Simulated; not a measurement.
# Effective band structure of Mg with Al on a Mg site

Wanted: the spectral function A(k,E) of Mg with Al on a Mg site along the parent's path.

Main program and level: unnamed code; DFT, r2SCAN, plane-wave PAW, default files, scalar-relativistic.

### Step 1. The host crystal

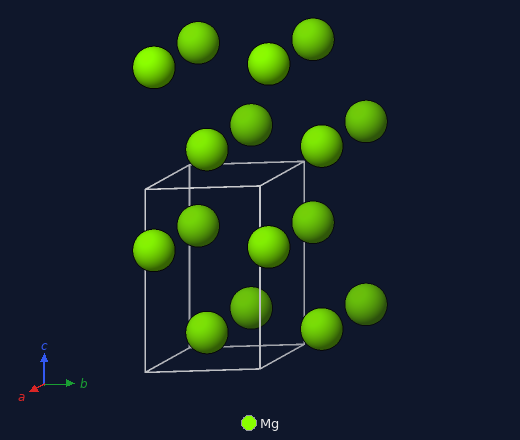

The cell as given, slightly off an axis (magnesium green). 2×2×2 cells are drawn.

Structure file:

```cif
data_structure
_symmetry_space_group_name_H-M 'P6_3/mmc'
_symmetry_Int_Tables_number 194
_cell_length_a 3.2093
_cell_length_b 3.2093
_cell_length_c 5.2103
_cell_angle_alpha 90.000
_cell_angle_beta 90.000
_cell_angle_gamma 120.000
_cell_volume 46.47
loop_
_atom_site_label
_atom_site_type_symbol
_atom_site_symmetry_multiplicity
_atom_site_Wyckoff_symbol
_atom_site_fract_x
_atom_site_fract_y
_atom_site_fract_z
_atom_site_occupancy
Mg1 Mg 2 c 0.66667 0.33333 0.75000 1
```

### Step 2. The host crystal

The perfect host is the reference for the supercell.

File input.yaml:

```yaml
crystal:
  lattice:
    - [3.2093, 0.0, 0.0]
    - [-1.60465, 2.7793353284, 0.0]
    - [0.0, 0.0, 5.2103]
  atoms:
    - { symbol: Mg, position: [0.6666666667, 0.3333333333, 0.75] }
    - { symbol: Mg, position: [0.3333333333, 0.6666666667, 0.25] }
kpoints:
  mp_grid: { grid: [18, 18, 8] }
  band_path:
    path:
      - [0.0, 0.0, 0.0]
      - [0.5, 0.0, 0.0]
      - [0.333333, 0.333333, 0.0]
      - [0.0, 0.0, 0.0]
      - [0.0, 0.0, 0.5]
      - [0.5, 0.0, 0.5]
      - [0.333333, 0.333333, 0.5]
    npoints: 11
scf:
  occupations: { method: fermi_dirac, width: 0.05 }
  n_extra_bands: 12
hamiltonian:
  xc: r2scan
  pseudopotentials: { kind: paw }
output:
  forces: true
  stress: true
  dos:
    projected: true
    de: 0.05
    e_range: [-30, 12]
    nscf_kmesh: { grid: [18, 18, 12] }
  fatbands: true
```

The run is started by

```
$ dft run input.yaml --threads 4 --pin off --max-ram 12288MiB --backend cpu --events-out ev --progress --plain --runs-dir out
```

Numbers of over 12 decimals in the logs are rounded to 6 here.

Output:

```text
scf.n_extra_bands = 12 over 10 filled bands (N_el = 20.0): the run solves 22 bands
Engine: dft, x86_64-unknown-linux-gnu
Pseudopotentials: kind: paw
Pseudopotential: Mg, paw, valence charge 10, recommended cutoff 500 eV (meta_gga), Mg.paw
Functional definition: r2SCAN
  parameter k0 = 0.174
  parameter k1 = 0.065
  parameter a1 = 4.9479
  exchange = r2scan_x(k0 = k0, k1 = k1, a1 = a1)
  correlation = r2scan_c
Crystal: 2 atoms, lattice volume = 46.474 Å³
Basis set: ecut = 500 eV, 1165 PW (Γ), exchange–correlation on 96×96×160 points (64 copies of the dense FFT grid, shifted against one another)
Bands: 22, of which v1, the nominal top of the filled ones, is band 10 counted from 1 (9 counted from 0)
Symmetry: 24 space group operations
Space group: P63/mmc (ITA 194), of the structure as read, at distance tolerance 3.6e-5 Å
k-points: 185 of 2592
Non-local potential: Mg, projectors of the file, l = 0: 3, l = 1: 2, l = 2: 1
PAW form: soft (Blöchl's): semilocal exchange-correlation on the pseudo side does not see the compensation charge
PAW frozen core: Mg, regenerated for the run's functional (the file was generated under x = pbe(κ = 0.804, μ = 0.219515), c = pbe(β = 0.066725))
PAW one-centre angular grid: Mg, 302 points (default); XC on 224 Gauss nodes
Initial density: superposition of atomic densities (neutral atoms: chi_scale 0, normalization atom), corrected by the library's trained network
Initial wavefunctions: pseudopotential atomic-orbital guess
Functional: x = r2scan, c = r2scan; τ floored in thin density (d = 2e-4 eV/Å³)
SCF iter   1: F=—  HF=-3852.804457 eV  |F-HF|=—  |Δ(HF+E_count)|=         —  Δρ=7.49e-3  dr2=8.39e-3  dr2_τ=5.69e-4  ethr=1.77e-3  ⟨swp⟩=5.6  Hψ=19097  notcnv=0  defer=611
preconditioner: auto → none  [metal: Δε(μ)=0.015 eV  Ē_g=13.484 eV  σ=0.050 eV  W_gap=0.07  n_scr=8 (ndim 8)  ℏωp=10.9 eV  f_vac=0.000  D(μ)=0.75/eV (n_scr^D=2)  sad-step TF]
SCF iter   2: F=—  HF=-3852.811693 eV  |F-HF|=—  |Δ(HF+E_count)|=   7.24e-3  Δρ=3.04e-3  dr2=1.98e-3  dr2_τ=6.74e-5  ethr=4.20e-5  ⟨swp⟩=2.0  Hψ=8706  notcnv=0  defer=915
SCF iter   3: F=—  HF=-3852.812419 eV  |F-HF|=—  |Δ(HF+E_count)|=   7.26e-4  Δρ=6.90e-4  dr2=1.44e-4  dr2_τ=4.14e-6  ethr=9.91e-6  ⟨swp⟩=3.0  Hψ=6265  notcnv=0  defer=915
SCF iter   4: F=—  HF=-3852.812504 eV  |F-HF|=—  |Δ(HF+E_count)|=   8.50e-5  Δρ=3.73e-5  dr2=5.64e-7  dr2_τ=3.95e-8  ethr=7.19e-7  ⟨swp⟩=2.0  Hψ=3470  notcnv=0  defer=915
SCF iter   5: F=—  HF=-3852.812504 eV  |F-HF|=—  |Δ(HF+E_count)|=   6.56e-8  Δρ=6.47e-6  dr2=1.37e-8  dr2_τ=8.85e-10  ethr=2.82e-9  ⟨swp⟩=2.1  Hψ=4682  notcnv=0  defer=915
SCF iter   6: F=-3852.812504 eV  HF=-3852.812504 eV  |F-HF|=3.18e-12  |Δ(HF+E_count)|=   1.18e-8  Δρ=4.45e-7  dr2=1.16e-10  dr2_τ=5.02e-12  ethr=6.85e-11  ⟨swp⟩=6.7  Hψ=16776  notcnv=0
SCF 1 converged in 6 iterations: F = -3852.812504 eV  dr2 = 1.16e-10
  greatest PAW one-centre occupation: 1.000 electrons in one spin orbital (limit 2), on the Mg atom at site 1 (counted from 0), in its partial waves of l = 0
NSCF: frozen V_eff on 67 k-points
NSCF: frozen V_eff on 259 k-points
SCF converged after 6 iterations
Free energy (F): -3852.812504 eV
Harris-Foulkes:  -3852.812504 eV  (|F-HF|=3.18e-12)
Internal energy: -3852.806520 eV  (E = F + TS)
E sigma→0 (E₀):  -3852.809512 eV
Entropy (-TS):   -0.005984 eV (-2.992 meV/atom)
Fermi energy:    5.570397 eV
--- Per-component energies (eV) ---
  E_band       = -745.756414
  E_kinetic    = 148.374603
  E_local      = -3252.921766  (includes V_loc(G=0)·N_el)
  E_nonlocal   = 191.731289
  E_hartree    = 1162.705147
  E_xc         = -52.606001
  E_vxc        = -76.388572  (∫ρ·V_xc dr)
  E_paw        = -592.645551  (= ΣΔE_a)
  E_vpaw       = -86.958044  (= ΣTr[D̂ρ^β])
  E_aug_tail   = -0.000003  (compensation charges beyond the density's cutoff)
  E_vtau       = 4.995595  (kinetic-family band-sum trace: ∫τ·v_τ [+ j·A + Jᵃ·Aᵃ] dr)
  E_ewald      = -1457.391822
  E_core_change = -0.052416  (= ΣΔE_core)
  E_smearing   = -0.005984  (= −TS)
  E_closure    = 0.000000  (closes the sum)
  Σ components = -3852.812504   (vs F -3852.812504, Δ=0.00e0)
--- Forces (eV/Å), atoms counted from 1 ---
  atom   1  Mg     0.00000000    -0.00000000     0.00000000
  atom   2  Mg     0.00000000     0.00000000     0.00000000
  max |Σ_I F_I| component: 1.39e-17 eV/Å
--- Stress (GPa, compression-positive) ---
       -0.886515       0.000000       0.000000
        0.000000      -0.886515       0.000000
        0.000000       0.000000      -1.538069
  P = ⅓ Tr σ = -1.1037 GPa (-11.037 kbar)
--- Band table (eV; the first three rows and the last of 185) ---
  k-point 0: bands = [... 6 lower, -38.5343, -38.5343, -1.7689, 3.6856, 4.3778, 17.1702, 17.1702, 17.3290, ... 8 higher]
  k-point 1: bands = [... 6 lower, -38.5345, -38.5345, -1.6759, 2.6590, 5.5650, 17.1276, 17.2410, 17.2410, ... 8 higher]
  k-point 2: bands = [... 6 lower, -38.5350, -38.5350, -1.3977, 1.5139, 7.1915, 15.1206, 17.4439, 17.4439, ... 8 higher]
  k-point 184: bands = [... 6 lower, -38.5414, -38.5414, 5.7403, 5.7403, 6.1790, 6.1790, 7.4076, 7.4076, ... 8 higher]
```

It took 7.1 s on 4 threads of Intel Xeon Platinum 8488C (Sapphire Rapids), shared host; peak memory 0.6 GiB.

Numbers from this step:

| Item | Value |
| --- | --- |
| free energy | -3852.8125 eV |
| energy at zero smearing | -3852.8095 eV |
| smearing term TS | 0.005984 eV |
| Fermi energy | 5.570 eV |
| symmetry operations | 24 |
| pressure | -1.104 GPa |
| zero of energy | Fermi level |
| share of occupied states in no projected shell | 0.294 of the occupied states in the window |
| DOS at the Fermi level | 0.6526 states/eV/cell |

The electronic bands at the labelled points (eV, zero at the Fermi level; # counts the bands kept):

```
point     #1     #2     #3     #4     #5     #6
    Γ  -7.33  -1.87  -1.18  11.61  11.61  11.77
    M  -2.33  -2.17   2.81   3.11   3.56   4.00
    K  -0.76  -0.57  -0.57   4.38   4.38   4.59
    Γ  -7.33  -1.87  -1.18  11.61  11.61  11.77
    A  -5.85  -5.85   5.36   5.36  12.36  12.36
    L  -1.22  -1.22  -0.38  -0.38   8.47   8.47
    H   0.18   0.18   0.62   0.62   1.85   1.85
```

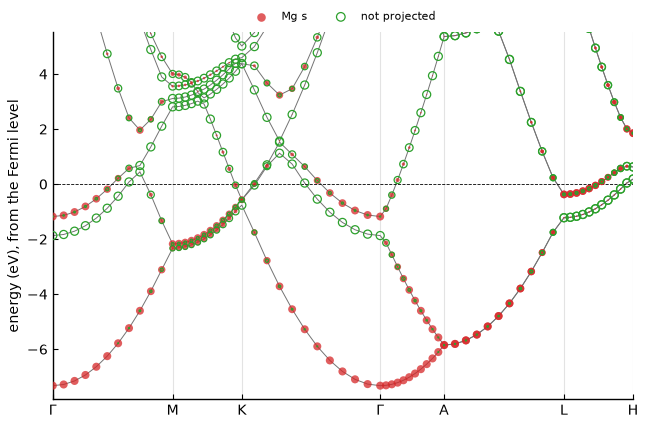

Electronic bands along the path; dots are coloured as in the legend, and their area grows with the weight.

The spectra weight each projected shell by its atomic cross section (Dirac–Hartree–Slater) and angular factor, for linear light with the analyser at 10° from the polarisation. Broadening, on top of any smearing of the DOS itself: a Gaussian of 0.45 eV and a Lorentzian of 0.1 eV plus 0.05 times the binding energy (full widths), Fermi edge at 300 K. Curves are cut 10 eV under the photon energy, above any shell that the free atom's threshold puts out of reach, or at the lower edge of the window: 8.8 eV at 21.2 eV, 8.8 eV at 150 eV, 8.8 eV at 1486.7 eV and 8.8 eV at 5950 eV. Dipole terms alone, which is rough above 3 keV; no background, satellites or final-state effects.

How the area divides among the shells (%):

```
 shell  21.2 eV  150 eV  1486.7 eV  5950 eV
 Mg 3s     96.3    85.9       98.2     99.6
Mg 3p*      3.7    14.1        1.8      0.4
```

Cross sections used, in Mb an electron:

```
 shell  21.2 eV  150 eV  1486.7 eV  5950 eV
 Mg 3s     0.12   0.016     1.8e-4   4.8e-6
Mg 3p*    0.039  0.0072     1.3e-5   9.1e-8
```

At the Fermi level the DOS is 0.65 states/eV a cell.

### Step 3. Relaxing the atoms

System of this step: Mg15Al. The cell holds 16 atoms: 15 Mg and 1 Al. Cell: a = 7.619 Å, b = 7.619 Å, c = 8.267 Å, α = 64.5°, β = 115.5°, γ = 86.3°. It derives from Mg. How the cell was made: dopant; site: Mg; dopant: Al. Nearest the centre at fractional (0.333, 0.833, 0.250): Al11 at 0.00 Å, Mg1 at 3.20 Å, Mg2 at 3.20 Å, Mg6 at 3.20 Å, Mg5 at 3.20 Å, Mg3 at 3.20 Å, Mg4 at 3.20 Å, Mg10 at 3.21 Å.

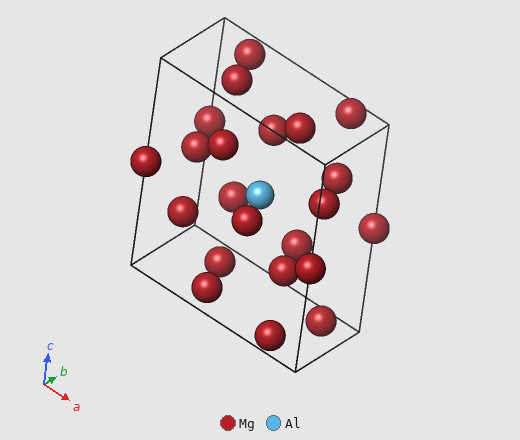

The cell of this step (magnesium red, aluminium blue). Some periodic images of atoms are drawn too.

Atoms near a foreign or missing neighbour move off the ideal sites, so they are relaxed first.

File input.yaml:

```yaml
crystal:
  lattice:
    - [-4.81395, 2.7793353284, 5.2103]
    - [-4.81395, 2.7793353284, -5.2103]
    - [-3.2093, -5.5586706568, -5.2103]
  atoms:
    - { symbol: Mg, position: [0.7916666666, 0.5416666667, 0.5] }
    - { symbol: Mg, position: [0.2916666667, 0.0416666666, 0.5] }
    - { symbol: Mg, position: [0.4166666667, 0.4166666666, 0.25] }
    - { symbol: Mg, position: [0.9166666666, 0.9166666667, 0.25] }
    - { symbol: Mg, position: [0.0416666666, 0.2916666666, 0.0] }
    - { symbol: Mg, position: [0.5416666667, 0.7916666666, 0.0] }
    - { symbol: Mg, position: [0.6666666667, 0.1666666666, 0.75] }
    - { symbol: Mg, position: [0.1666666666, 0.6666666666, 0.75] }
    - { symbol: Mg, position: [0.7083333333, 0.9583333334, 0.5] }
    - { symbol: Mg, position: [0.2083333334, 0.4583333334, 0.5] }
    - { symbol: Al, position: [0.3333333334, 0.8333333333, 0.25] }
    - { symbol: Mg, position: [0.8333333334, 0.3333333334, 0.25] }
    - { symbol: Mg, position: [0.9583333334, 0.7083333333, 0.0] }
    - { symbol: Mg, position: [0.4583333334, 0.2083333333, 0.0] }
    - { symbol: Mg, position: [0.5833333333, 0.5833333333, 0.75] }
    - { symbol: Mg, position: [0.0833333334, 0.0833333333, 0.75] }
kpoints:
  mp_grid: { grid: [6, 6, 6] }
scf:
  occupations: { method: fermi_dirac, width: 0.05 }
  n_extra_bands: 18
hamiltonian:
  xc: r2scan
  pseudopotentials: { kind: paw }
output:
  forces: true
relax:
  f_tol: 0.04
  max_steps: 40
```

Output:

```text
[...]
Crystal: 16 atoms, lattice volume = 371.795 Å³
Basis set: ecut = 500 eV, 9445 PW (Γ), exchange–correlation on 240×240×256 points (64 copies of the dense FFT grid, shifted against one another)
Bands: 95, of which v1, the nominal top of the filled ones, is band 77 counted from 1 (76 counted from 0)
Symmetry: 4 space group operations
[...]
k-points: 46 of 216 (time reversal used)
[...]
SCF iter   1: F=—  HF=-29436.170015 eV  |F-HF|=—  |Δ(HF+E_count)|=         —  Δρ=7.10e-3  dr2=6.49e-2  dr2_τ=5.74e-3  ethr=1.77e-3  ⟨swp⟩=7.5  Hψ=17597  notcnv=0  defer=144
[...]
SCF iter   6: F=-29436.235412 eV  HF=-29436.235412 eV  |F-HF|=5.50e-9  |Δ(HF+E_count)|=   2.51e-6  Δρ=6.09e-6  dr2=1.43e-7  dr2_τ=2.13e-9  ethr=2.22e-9  ⟨swp⟩=1.0  Hψ=12773  notcnv=0
SCF 1 converged in 6 iterations: F = -29436.235412 eV  dr2 = 1.43e-7
[...]
relax step   1: F+E_penalty+E_count = -29436.23541173 eV  Δ(F+E_penalty+E_count) = +0.000e0 eV  max|allowed force component| = 1.378e-1 eV/Å  Δτ_max = 0.0000 Å  (6 SCF iters, dr2 threshold 4.00e-5 eV, accepted)
[...]
iter 1 solved again at ethr=1.08e-5 eV; its pass at ethr=3.10e-3 eV (dr2=1.65e-2 eV) is discarded
[...]
SCF iter   7: F=-29436.267578 eV  HF=-29436.267578 eV  |F-HF|=1.11e-8  |Δ(HF+E_count)|=   8.43e-8  Δρ=5.05e-6  dr2=8.13e-8  dr2_τ=2.32e-9  ethr=6.54e-11  ⟨swp⟩=4.0  Hψ=12426  notcnv=0
SCF 2 converged in 7 iterations: F = -29436.267578 eV  dr2 = 8.13e-8
relax step   2: F+E_penalty+E_count = -29436.26757768 eV  Δ(F+E_penalty+E_count) = -3.217e-2 eV  max|allowed force component| = 1.564e-2 eV/Å  Δτ_max = 0.0527 Å  (7 SCF iters, accepted)
[...]
SCF iter   2: F=-29436.267578 eV  HF=-29436.267578 eV  |F-HF|=6.84e-9  |Δ(HF+E_count)|=   2.22e-8  Δρ=3.26e-6  dr2=4.71e-8  dr2_τ=2.19e-10  ethr=5.31e-11  ⟨swp⟩=3.0  Hψ=8915  notcnv=0
SCF 3 converged in 2 iterations: F = -29436.267578 eV  dr2 = 4.71e-8
SCF converged after 2 iterations
Free energy (F): -29436.267578 eV
[...]
Internal energy: -29436.217758 eV  (E = F + TS)
E sigma→0 (E₀):  -29436.242668 eV
Entropy (-TS):   -0.049820 eV (-3.114 meV/atom)
Fermi energy:    5.561108 eV
[...]
--- Forces (eV/Å), atoms counted from 1 ---
  atom   1  Mg     0.00165345     0.00267187     0.00040032
  atom   2  Mg     0.00165345     0.00267187    -0.00040032
  atom   3  Mg    -0.01563613     0.00902753    -0.01160391
  atom   4  Mg    -0.01563613     0.00902753     0.01160391
  atom   5  Mg    -0.00148719    -0.00276787    -0.00040032
  atom   6  Mg    -0.00148719    -0.00276787     0.00040032
  atom   7  Mg     0.01252529    -0.00723148     0.00000000
  atom   8  Mg     0.01252529    -0.00723148    -0.00000000
  atom   9  Mg     0.00527405     0.00178409    -0.00000000
  atom  10  Mg    -0.00060767    -0.00748606     0.00000000
  atom  11  Al    -0.00120053     0.00069313    -0.00000000
  atom  12  Mg    -0.00047031     0.00027153    -0.00000000
  atom  13  Mg     0.00617928     0.00426929     0.00000000
  atom  14  Mg     0.00109196    -0.00545950    -0.00000000
  atom  15  Mg    -0.00079043     0.00368836    -0.00000000
  atom  16  Mg    -0.00358943    -0.00115965    -0.00000000
  max |Σ_I F_I| component: 2.22e-6 eV/Å
--- Relaxed structure (2 steps of the walk, 2 accepted, 0 SCFs on fresh bases) ---
  F+E_penalty+E_count = -29436.26757768 eV   max|allowed force component| = 1.564e-2 eV/Å
  atoms:
    - { symbol: Mg, position: [0.787768, 0.544283, 0.497801] }
    - { symbol: Mg, position: [0.292085, 0.039967, 0.497801] }
    - { symbol: Mg, position: [0.416185, 0.423594, 0.25] }
    - { symbol: Mg, position: [0.923594, 0.916185, 0.250000] }
    - { symbol: Mg, position: [0.044283, 0.287768, 0.00219881] }
    - { symbol: Mg, position: [0.539967, 0.792085, 0.00219881] }
    - { symbol: Mg, position: [0.665094, 0.165094, 0.75] }
    - { symbol: Mg, position: [0.165094, 0.665094, 0.75] }
    - { symbol: Mg, position: [0.703733, 0.957783, 0.495950] }
    - { symbol: Mg, position: [0.210993, 0.461051, 0.499942] }
    - { symbol: Al, position: [0.333488, 0.833488, 0.250000] }
    - { symbol: Mg, position: [0.833916, 0.333916, 0.250000] }
    - { symbol: Mg, position: [0.961051, 0.710993, 5.787302699945052e-5] }
    - { symbol: Mg, position: [0.457783, 0.203733, 0.00404985] }
    - { symbol: Mg, position: [0.580020, 0.584947, 0.745073] }
    - { symbol: Mg, position: [0.084947, 0.080020, 0.754927] }
```

Elapsed: 69 s, on 4 threads; peak memory 2.6 GiB.

This run has no spin polarisation although its electron count is odd.

The steps of the relaxation:

```
step  energy less that of the first step (eV)  largest force component (eV/Å)
   1                                   0.0000                          0.1378
   2                                  -0.0322                          0.0156
```

The run keeps the 4 symmetry operations that it works with, so distortions that break them were not tested.

The atoms that moved most (Å):

```
atom      dx      dy      dz  length
 Mg4  -0.031   0.018   0.039   0.053
 Mg3  -0.031   0.018  -0.039   0.053
 Mg9   0.038   0.008   0.000   0.039
Mg14   0.012  -0.037   0.000   0.039
Mg16  -0.008  -0.032   0.000   0.033
Mg15   0.024   0.023   0.000   0.033
Mg13  -0.026   0.015   0.000   0.030
Mg10  -0.026   0.015   0.000   0.030
```

Final coordinates:

```cif
data_structure
_symmetry_space_group_name_H-M 'P 1'
_symmetry_Int_Tables_number 1
_cell_length_a 7.6188
_cell_length_b 7.6188
_cell_length_c 8.2671
_cell_angle_alpha 64.469
_cell_angle_beta 115.531
_cell_angle_gamma 86.294
_cell_volume 371.80
loop_
_atom_site_label
_atom_site_type_symbol
_atom_site_fract_x
_atom_site_fract_y
_atom_site_fract_z
_atom_site_occupancy
Mg1 Mg 0.78777 0.54428 0.49780 1
Mg2 Mg 0.29208 0.03997 0.49780 1
Mg3 Mg 0.41618 0.42359 0.25000 1
Mg4 Mg 0.92359 0.91618 0.25000 1
Mg5 Mg 0.04428 0.28777 0.00220 1
Mg6 Mg 0.53997 0.79208 0.00220 1
Mg7 Mg 0.66509 0.16509 0.75000 1
Mg8 Mg 0.16509 0.66509 0.75000 1
Mg9 Mg 0.70373 0.95778 0.49595 1
Mg10 Mg 0.21099 0.46105 0.49994 1
Al11 Al 0.33349 0.83349 0.25000 1
Mg12 Mg 0.83392 0.33392 0.25000 1
Mg13 Mg 0.96105 0.71099 0.00006 1
Mg14 Mg 0.45778 0.20373 0.00405 1
Mg15 Mg 0.58002 0.58495 0.74507 1
Mg16 Mg 0.08495 0.08002 0.75493 1
```

Numbers from this step:

```yaml
free_energy: -29436.2676 eV
energy_at_zero_smearing: -29436.2427 eV
smearing_term_ts: 0.04982 eV
fermi_energy: 5.561 eV
symmetry_operations: 4
```

The relaxation ends 2.0 meV an atom lower, with a largest force component of 0.016 eV/Å.

(Continued in part 2 of 2.)

[Logs are printed without paths, hosts, clocks, repeated set-up lines and the standing remarks that a program may print on its own settings, such as how far it seeks lower states.]

[Hosts, paths, dates, database ids (printed as entryN), source tags and the programs' standing remarks are cut or masked in the printed files.]

[Maps of the electrostatic potential energy from the program leave out the sawtooth potential of an applied field or a dipole correction, so their vacuum need not be flat; work functions include it.]
